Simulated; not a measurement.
# Phonons of Zr with PBE+D3(BJ), PBEsol and PBE

Zirconium (Zr) in the hexagonal space group P6₃/mmc. Each set was computed at the lattice constants that its functional gives at zero pressure. All runs share their settings: phonons from force constants that density-functional perturbation theory gave on 3 × 3 × 2 wavevectors.

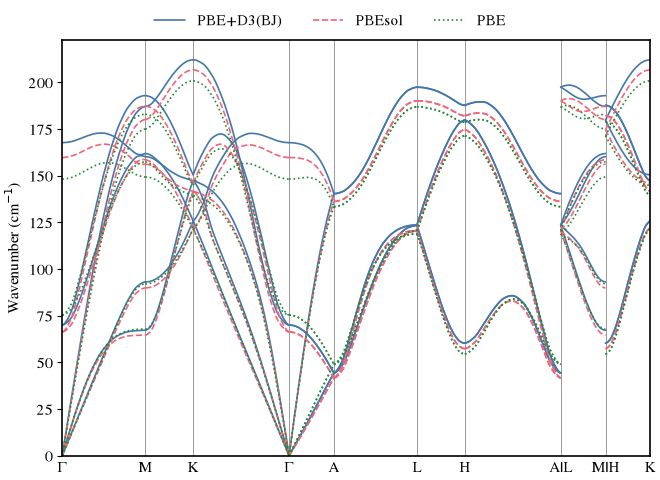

| functional | lattice constants | highest frequency on the path |
| --- | --- | --- |
| PBE+D3(BJ) | a = 3.185 Å and c = 5.110 Å | 212 cm⁻¹ |
| PBEsol | a = 3.186 Å and c = 5.112 Å | 207 cm⁻¹ |
| PBE | a = 3.233 Å and c = 5.169 Å | 201 cm⁻¹ |

The highest frequency is 212 cm⁻¹ with PBE+D3(BJ) and 201 cm⁻¹ with PBE, 5.6 % apart. At H the lowest branch lies at 60.3 cm⁻¹ (PBE+D3(BJ)), 57.3 cm⁻¹ (PBEsol) and 54.5 cm⁻¹ (PBE).

Measured cost of the runs behind these results (DFPT phonons, Zr, 2 atoms, k-mesh 18×18×10, cutoff 420 eV, q-mesh 3×3×2), on shared hosts:

| level | hardware | wall time |
| --- | --- | --- |
| PBE+D3(BJ) | 8 threads of Arm Neoverse V2 | 84 s |
| PBEsol | 4 threads of Intel Xeon at 2.50GHz (Skylake/Cascade Lake) | 6.6 min |
| PBE | 4 threads of Arm Neoverse V1 | 3.3 min |
